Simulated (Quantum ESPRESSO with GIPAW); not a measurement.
# B5H9: NMR parameters from first principles, part 2 of 2

Aim: the magnetic shielding of every site in B5H9.

Quantum ESPRESSO with GIPAW; PBEsol.

So far. Step 2 (Ground state): It converged in 11 cycles to an estimated accuracy of 7e-11 Ry, on 13 irreducible k-points.

## (3) Magnetic response (continued)

Level of this step: DFT, PBEsol, plane-wave PAW (pslibrary 1.0.0 recipes), scalar-relativistic, GIPAW shieldings (Quantum ESPRESSO with GIPAW).

The f-sum rule is met to 0.0027 of 23.8 (0.01 %). Converged shieldings require that this miss be small, but a small miss does not prove them.

From the symmetric part of each tensor, with principal values σ11 ≤ σ22 ≤ σ33: σ_iso is their mean, the span is σ33 − σ11 and the skew 3(σ_iso − σ22)/span. (gipaw.x prints an anisotropy in another convention.)

```
site  atom no.  atoms in cell  σ_iso (ppm)  span (ppm)   skew
B(1)         1              4        105.6        35.6   0.81
B(2)         5              1        145.3         4.8  -1.00
H(1)         6              4        25.93        7.35  -0.37
H(2)        10              1        24.63       14.12   1.00
H(3)        11              4        20.49        9.42   0.80
```

The macroscopic shape term is switched off. For a spherical sample the valence susceptibility of this run would add about 7 ppm to every site, a rough estimate, since the susceptibility converges slowly and lacks part of the PAW terms. Differences within the crystal don't depend on it, but shieldings of different compounds can't be compared to better than a few ppm without it.

An axis of order three or more runs through B(2) and H(2), so two principal values coincide and the skew is ±1. In this run the largest span is that of B(1) (site symmetry m), with principal values 92.6, 96.0 and 128.3 ppm. On H(2) the most shielded direction lies along its short bond to B.

How the isotropic values are made up (ppm). The core part is that of the free atom's core; bare is the current of the smooth valence states; the last two are what the PAW spheres add to the diamagnetic and the paramagnetic current:

```
site   core   bare  reconstruction, dia  reconstruction, para
B(1)  164.8  -27.6                  3.3                 -34.8
B(2)  164.8    0.3                  3.4                 -23.2
H(1)    0.0   24.9                  1.0                   0.0
H(2)    0.0   23.6                  1.0                   0.0
H(3)    0.0   19.5                  1.0                   0.0
```

11B also has a quadrupolar coupling here. It is not given: on PAW files the efg job of this gipaw.x leaves out the augmentation charge of neighbouring atoms and can miss by tens of per cent.

## (4) NMR parameters by site

Spectra are read against a reference compound, and shifts rise as shieldings fall. A slope other than one corrects for the functional's tendency to overstate or understate differences of shielding. For ¹H and ⁷Li, with little paramagnetic shielding, slope and scatter come mostly from geometry, vibration and the shape term.

Reference lines, from the same functional and files: 11B: δ = (95.8 − σ), zero at BF3.Et2O, fitted to 4 measured values, from BN, Ca(BH4)2 and LiBH4, with a scatter of 2.2 ppm r.m.s., with σ taken with the shape term of a sphere (7.1 ppm here); 1H: δ = (29.71 − σ) / 1.204, zero at TMS, fitted to 11 measured values, from Ca(BH4)2, Ca(OH)2, CsH2PO4, LiBH4, LiH, MgH2, NaH, NaOH and NH4H2PO4, with a scatter of 0.61 ppm r.m.s., with σ taken with the shape term of a sphere (7.1 ppm here). Kinds of site that fitted badly were split off after the misses were seen, so the scatter is that of the points kept.

Covalently bonded atoms count as neighbours within 1.18 times the sum of their radii. Otherwise a cation's neighbours lie within 1.2 times its shortest bond (1.3 for large cations, each anion's radius taken off where they differ), and an anion's are the cations that count it.

```
site  atom no.  atoms in cell  surroundings     bonds (Å)  δ_iso (ppm)
B(1)         1              4         BH3B3  1.19 to 1.78        -16.9
B(2)         5              1          BHB4  1.20 to 1.69        -56.5
H(1)         6              4   bound to B2         1.354        -2.72
H(2)        10              1    bound to B         1.196        -1.65
H(3)        11              4    bound to B         1.195         1.79
```

By surroundings the B shifts are 5-coordinate: -56.5; 6-coordinate: -16.9 ppm. By surroundings the H shifts are 2-coordinate: -2.72; 1-coordinate: -1.65 to 1.79 ppm.

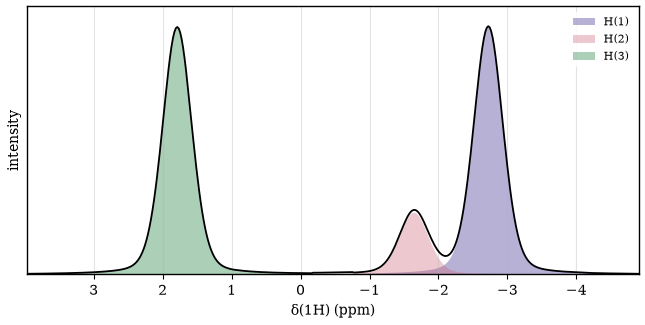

Simulated spectrum: 1H MAS at 40 kHz, 11.7 T (498.2 MHz), lines broadened by 0.5 ppm; rigid lattice, with dipolar and J couplings left out. Lines over 1.5 % of the strongest (ppm: area): 1.79: 1.00, -1.65: 0.25, -2.72: 1.00.

At this broadening the 3 isotropic lines are resolved; in a real sample the residual dipolar coupling among these abundant spins may hide that.

## (5) Cost against result

Each row names what was changed: another mesh tests the sampling of the zone; another functional shows how far the paramagnetic term hangs on the exchange-correlation form.

Changes of σ_iso (ppm) against the run above (PBEsol, cutoffs 55 and 330 Ry, mesh 4×4×4, 14 min). Times are CPU times of pw.x and gipaw.x together, on 4 MPI ranks of Intel Xeon Platinum 8175M at 2.50GHz (Skylake/Cascade Lake), shared host; on a shared host they are rough.

```
       run  CPU time  f-sum miss  B(1)  B(2)   H(1)   H(2)   H(3)
mesh 5×5×5    20 min      1.0e-4  -0.0  -0.0  -0.00  -0.00  +0.00
       LDA    14 min      0.0031  -3.5  -3.3  -0.27  -0.34  -0.35
```

The largest move is -3.5 ppm, on B(1), from LDA.

## (6) What came out

| Quantity | Value |
| --- | --- |
| 11B shift | -16.9, -56.5 ppm |
| 1H shift | 1.79, -1.65, -2.72 ppm |

**Reading.** 11B has 2 sites, in the ratio 4:1: B(1) (BH3B3) at a shift of -16.9 and B(2) (BHB4) at a shift of -56.5 ppm. 1H has 3 sites, in the ratio 4:1:4: H(3) (bound to B) at a shift of 1.79, H(2) (bound to B) at a shift of -1.65 and H(1) (bound to B2) at a shift of -2.72 ppm. Going to mesh 5×5×5 changes no isotropic shielding by more than 0.0057 ppm, so the main run is converged in that respect. A higher cutoff was not carried through on these files. The largest change with the functional is 3.5 ppm in absolute shielding; part of that drops out once each functional has its own reference line. Hydrogen's values are less sure: spans of ¹H carry errors of some ppm on PAW files, the bulk susceptibility matters on its narrow scale, and it is treated as a fixed classical nucleus at 0 K. This build of gipaw.x prints that it is not audited and that its numbers are no references by themselves. It also reports spline_ps as false although the input sets it; why was not traced.

[Banner, clock, file and message-heading lines were taken out of the pw.x and gipaw.x logs.]

[Logs are printed without paths, hosts, clocks, repeated set-up lines and the standing remarks that a program may print on its own settings, such as how far it seeks lower states.]

[Hosts, paths, dates, database ids (printed as entryN), source tags and the programs' standing remarks are cut or masked in the printed files.]

[Where no reference line passes its bar on scatter, no shift is given, so a measured shift of this compound may stand uncompared.]

[This study's Quantum ESPRESSO runs used a patched development version (8.0dev).]
